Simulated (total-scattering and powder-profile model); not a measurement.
# When intensities mislead: texture in BaFe₂S₃

BaFe₂S₃, orthorhombic, space group Cmcm (No. 63), a = 8.784 Å, b = 11.219 Å and c = 5.286 Å. The lines were simulated for Cu Kα₁ radiation, once for crystallites that point in all directions alike and once for a sample with a preferred orientation. Lines that stand closer than their width are drawn as one, and each pattern is scaled to its own strongest.

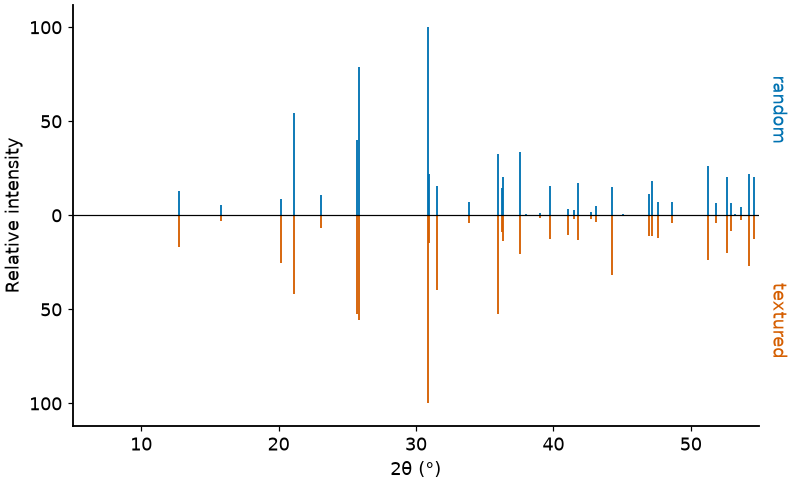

The clearest sign is the peak at 31.6°, (310): 16 % of the strongest in the random powder, 40 % in the textured one. The texture follows the March–Dollase function with parameter 0.7, under 1: crystallites lie mostly with (100) planes parallel to the sample's surface, as plates do, and reflections of planes near to them gain. Positions don't change, so such a pattern still fits the lattice but not the intensities that the structure alone would give.
